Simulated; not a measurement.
# The vacancy V_Si in SiO2 (P3_221) at charge −1, part 2 of 2

Wanted: the geometry of V_Si at charge −1 in SiO2 (P3_221), and the states that it brings. We take a cell of 72 host atoms with 1 Si taken out.

Plane-wave PAW DFT, PBEsol; relaxation and single points of a defect supercell at fixed charge in a uniform background.

So far: The structure; Geometry, PBEsol.

## (3) Levels and charges at this geometry

Level of this step: plane-wave PAW DFT, PBEsol; single point of a charged defect supercell on the structure relaxed with PBEsol.

The relaxed structure is kept and the sampling changed to a 2×2×2 shifted mesh. This run also reports how far each state near the gap is spread, and the spin density at the nuclei.

The sampling is now a 2×2×2 shifted mesh.

qm1_M3.point/input.yaml reads:

```yaml
crystal:
  checkpoint: "../qm1_M3.relax.run"
  host: checkpoint
total_charge: -1
basis:
  ecutwfc: 420
  xc_grid: 2
hamiltonian:
  xc: pbesol
kpoints:
  mp_grid: { grid: [2, 2, 2], shift: [0.5, 0.5, 0.5] }
magnetization:
  spin_polarized: true
  initial_magnetization: 3
  spin_locking: { lock_magnetization: hard }
scf:
  occupations: { method: fermi_dirac, width: 0.01 }
  max_iter: 80
output:
  forces: true
  eigenvalues: true
  charged_corrections:
    epsilon: [2.49, 2.49, 2.52]
    static_epsilon: [4.62, 4.62, 4.85]
    defect_position: [0.264813, 0.264813, 0.5]
  eigenstates: { localisation: true }
  populations: true
  efg: {}
checkpoint:
  read: "../qm1_M3.relax.run"
  write: "../qm1_M3.point.run"
  compress: false
  write_wavefunctions: false
  write_every: 100000
```

On the command line:

```
dft run input.yaml --threads 8 --pin off --max-ram 22609MiB --backend cpu --events-out ev --progress --plain --runs-dir out
```

Numbers of over 12 decimals in the logs are rounded to 6 here.

The log of the run:

```text
[...]
crystal.checkpoint: the structure is that of <dir>, a `relax` run, at its step 9: its result, under pbesol at a charge of -1 e; 71 atoms read, 0 with a starting moment; crystal.structure_sha256 for this input is
[...]
Crystal: 71 atoms, lattice volume = 922.944 Å³
Basis set: ecut = 420 eV, 18049 PW (Γ), exchange–correlation on 144×144×150 points (8 copies of the dense FFT grid, shifted against one another)
Bands: 263, of which v1, the nominal top of the filled ones, is band 191 counted from 1 (190 counted from 0)
Symmetry: 1 space group operations
[...]
k-points: 4 of 8 (time reversal used)
[...]
Stability of the state it starts from, as read at its close in the collinear treatment: not read negative (Ritz values of 1 − χ₀K, real part plus size of imaginary part, from 0.92 to 0.95, by its mixing steps under no symmetry); [...]
Starting moments: Σ|m| = 3 μB on 71 of 71 sites; this step starts from the density that it was given
[...]
iter 1 solved again at ethr=3.18e-7 eV; its pass at ethr=3.10e-3 eV (dr2=1.21e-3 eV) is discarded
[...]
SCF iter   8: F=-41277.710951 eV  HF=-41277.710951 eV  |F-HF|=2.11e-9  |Δ(HF+E_count)|=   1.03e-8  Δρ=1.27e-6 (↑7.00e-7 ↓1.27e-6)  dr2=1.58e-8  dr2_m=3.79e-9  M=3.000 μB ∫|m|=3.122 μB  ethr=2.62e-11  ⟨swp⟩=2.0  Hψ=5444  notcnv=0
SCF 1 converged in 8 iterations: F = -41277.710951 eV  dr2 = 1.58e-8
[...]
SCF converged after 8 iterations
[...]
Magnetization: 3.0000 μB (192.0000 up, 189.0000 down)
Absolute magnetization: 3.1242 μB (∫|ρ↑−ρ↓|, with the PAW one-centre terms)
[...]
Per-site moments (μB) at R_I (Å): [(-4.186079609571927e-5, 0.665872), (4.6858167877454535e-6, 0.666939), (2.1963382715017737e-5, 0.669603), [... 68 left out ...]
Free energy (F): -41277.710951 eV
[...]
Internal energy: -41277.710951 eV  (E = F + TS)
E sigma→0 (E₀):  -41277.710951 eV
Entropy (-TS):   -0.000000 eV (-0.000 meV/atom)
Fermi energy:    3.431918 (↑ 5.420198, ↓ 3.431918) eV
[...]
--- Forces (eV/Å), atoms counted from 1 ---
  atom   1  Si    -0.00049636     0.00228307     0.00730486
  atom   2  Si    -0.00016851    -0.00587401    -0.00596635
  atom   3  Si    -0.00855552     0.00145768     0.00242428
  atom   4  O     -0.00587590    -0.00075875     0.00526267
  atom   5  O     -0.00564002    -0.01345436    -0.00475158
  [... 1 atom left out ...]
  atom   7  O     -0.00377624     0.00787042    -0.00001374
  [... 2 atoms left out ...]
  atom  10  Si     0.01049820    -0.00638848    -0.00261380
  [... 3 atoms left out ...]
  atom  14  O      0.00285188    -0.00316852     0.00127964
  [... 1 atom left out ...]
  atom  16  O      0.00454180    -0.00613130     0.01334407
  atom  17  O      0.00587758     0.00250107    -0.00189698
  [... 2 atoms left out ...]
  atom  20  Si    -0.00028103     0.00442109     0.00041997
  [... 24 atoms left out ...]
  atom  45  Si    -0.00882351     0.00578116    -0.00843810
  [... 26 atoms left out ...]
  max |Σ_I F_I| component: 2.09e-5 eV/Å
--- PAW observables at the nuclei: V_zz in 10²¹ V/m², potentials from the cell's mean, atoms counted from 1 ---
  [... 4 lines on atoms farther from the defect left out ...]
  atom   3  Si V_zz =    -2.841385   η = 0.6269   by run symmetry: allowed
            electrostatic potential = -1355.051749 V   contact ρ = 12753.261482 e/Å³   contact ρ_s (e/Å³): all electrons -0.270223, valence -0.265105
  atom   4  O  V_zz =    +9.611686   η = 0.1584   by run symmetry: allowed
[...]
atom   5  O  V_zz =    +7.419195   η = 0.2403   by run symmetry: allowed
[...]
atom   7  O  V_zz =    +9.411195   η = 0.2322   by run symmetry: allowed
[...]
atom  10  Si V_zz =    -2.836988   η = 0.6289   by run symmetry: allowed
[...]
atom  14  O  V_zz =    +9.435665   η = 0.2274   by run symmetry: allowed
[...]
atom  16  O  V_zz =    +7.441660   η = 0.2431   by run symmetry: allowed
[...]
atom  17  O  V_zz =    +9.598798   η = 0.1612   by run symmetry: allowed
[...]
atom  20  Si V_zz =    -3.183208   η = 0.5253   by run symmetry: allowed
[...]
atom  45  Si V_zz =    -3.163917   η = 0.5318   by run symmetry: allowed
[...]
F Makov-Payne    = n/a  (the rows are of the electrons' constant alone; dft place-levels tells what screens the charge)
[...]
--- Band table (eV; the first three rows and the last of 8) ---
[...]
[... further k-points left out ...]
--- Löwdin populations: 71 sites ---
  site symbol       q [e]    m [muB]
     0     Si      2.2382    -0.0003
     1     Si      2.2387    -0.0000
     2     Si      2.2785    -0.0088
     3      O      6.7731     0.0036
     4      O      6.5182     0.6737
  [... 1 atom left out ...]
     6      O      6.4885     0.7350
  [... 2 atoms left out ...]
     9     Si      2.2786    -0.0088
  [... 3 atoms left out ...]
    13      O      6.4886     0.7347
  [... 1 atom left out ...]
    15      O      6.5181     0.6741
    16      O      6.7731     0.0036
  [... 2 atoms left out ...]
    19     Si      2.2788    -0.0043
  [... 24 atoms left out ...]
    44     Si      2.2789    -0.0042
  [... 26 atoms left out ...]
  spilling = 0.013542 (of n_electrons = 381.000000)
```

Elapsed: 1.7 min, on 8 threads of Arm Neoverse V2, shared host; peak memory 8 GiB.

The column dr2 measures how far the density is from self-consistency, as an energy; F and HF (Harris–Foulkes) agree once it is small.

Under PBEsol at a 2×2×2 shifted mesh the largest force component on this structure is 0.01 eV/Å.

States next to the filling edge at the first k-point, on the run's own zero (eigenstates.tsv). The participation number counts the atoms that a state is spread over, of 71; bands count from 0.

```csv
spin,band,energy (eV),occupation,participation,largest share on,share
down,183,1.956,1.00,22.2,O7,0.11
down,184,2.471,1.00,6.8,O5,0.24
down,185,2.577,1.00,6.2,O5,0.25
down,186,2.805,1.00,3.8,O14,0.36
down,187,3.162,1.00,4.2,O16,0.33
down,188,3.264,1.00,6.0,O14,0.22
down,189,3.600,0.00,5.6,O16,0.23
down,190,4.165,0.00,5.0,O14,0.31
down,191,4.182,0.00,4.9,O7,0.30
down,192,8.547,0.00,63.7,O59,0.02
down,193,9.201,0.00,54.3,O31,0.04
up,186,2.080,1.00,8.0,O14,0.24
up,187,2.344,1.00,6.0,O16,0.27
up,188,2.431,1.00,6.9,O14,0.22
up,189,2.660,1.00,5.5,O5,0.29
up,190,2.667,1.00,6.0,O16,0.23
up,191,2.719,1.00,6.1,O7,0.23
up,192,8.524,0.00,64.3,O59,0.02
up,193,9.183,0.00,55.4,O31,0.04
up,194,9.206,0.00,52.2,O6,0.04
up,195,9.441,0.00,57.1,O69,0.04
up,196,9.864,0.00,62.2,O40,0.03
```

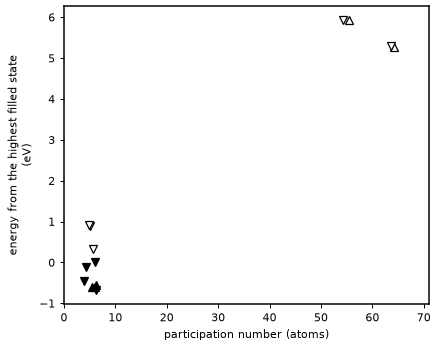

States next to the filling edge at the first k-point: energy against spread. Filled marks are occupied, open marks empty; triangles up and down are the spins.

Under PBEsol at the first k-point of a 2×2×2 shifted mesh, the highest filled state is spin down, spread over 6 of 71 atoms, and the lowest empty one, 0.34 eV above it, is spin down, spread over 6 of 71 atoms.

Valence electrons by atom (Löwdin), nearest atoms first, with the excess over far atoms of the same element, which can also hold differences between inequivalent host sites (the log counts sites from 0):

```csv
atom,distance from the centre (Å),electrons,excess
O14,1.46,6.489,-0.290
O7,1.46,6.488,-0.290
O5,1.69,6.518,-0.261
O16,1.69,6.518,-0.261
Si45,2.92,2.279,0.038
Si20,2.92,2.279,0.038
Si10,2.98,2.279,0.037
Si3,2.99,2.279,0.037
```

The largest moments in the atoms' spheres: O7 0.54, O14 0.54, O16 0.50, O5 0.50, O24 0.03, O50 0.03 μB.

Isotropic hyperfine couplings from the contact spin densities (Fermi contact term with core polarisation, no dipolar part), the largest:

```csv
atom,isotope,distance from the centre (Å),contact spin density (e/Å³),A (MHz)
O16,17O,1.69,0.986,-29.5
O5,17O,1.69,0.980,-29.4
O7,17O,1.46,0.606,-18.2
O14,17O,1.46,0.603,-18.1
Si3,29Si,2.99,-0.270,11.9
Si10,29Si,2.98,-0.270,11.9
Si20,29Si,2.92,-0.162,7.1
Si45,29Si,2.92,-0.161,7.0
O21,17O,4.08,0.138,-4.1
O53,17O,4.08,0.138,-4.1
```

## (4) Results

| Item | Value |
| --- | --- |
| charge | −1 |
| total moment | 3.00 μB, locked in the input |
| energy gained in the first finished relaxation of this state as set up | 3.51 eV, from the randomly displaced start |
| largest displacement from the ideal sites | 0.44 Å |
| atoms nearest to the centre | O 1.46, O 1.46, O 1.69, O 1.69, Si 2.92, Si 2.92 Å |
| highest filled state at the first k-point | spin down, spread over 6 of 71 atoms |
| lowest empty state at the first k-point | 0.34 eV above it, spin down, spread over 6 of 71 atoms |
| largest moment in an atom's sphere | 0.54 μB on O7; 3 others come within a tenth of that |
| largest contact hyperfine coupling | -30 MHz (17O, O16) |

At charge −1 the cell relaxes by 3.51 eV from its start (a figure that depends in part on that start) in its first finished relaxation; after the last one (PBEsol) atoms stand up to 0.44 Å from the ideal sites; at the first k-point the highest filled state is spread over 6 of 71 atoms and the lowest empty one lies 0.34 eV above it. The energy fell by 3.507 eV from the randomly displaced start; against the sites as typed, O5 ends farthest off, by 0.44 Å, once the mean shift is taken out. Limits: PBEsol makes the gap too small and tends to spread out bound carriers.

[Logs are printed without paths, hosts, clocks, repeated set-up lines and the standing remarks that a program may print on its own settings, such as how far it seeks lower states.]

[Hosts, paths, dates, database ids (printed as entryN), source tags and the programs' standing remarks are cut or masked in the printed files.]

[A defect's name tells the site on which it was built; relaxed atoms can leave that site.]

[For some hosts the program warned that the k-mesh of the response run may be too coarse for force constants and the static dielectric constant; such warnings are not shown here.]
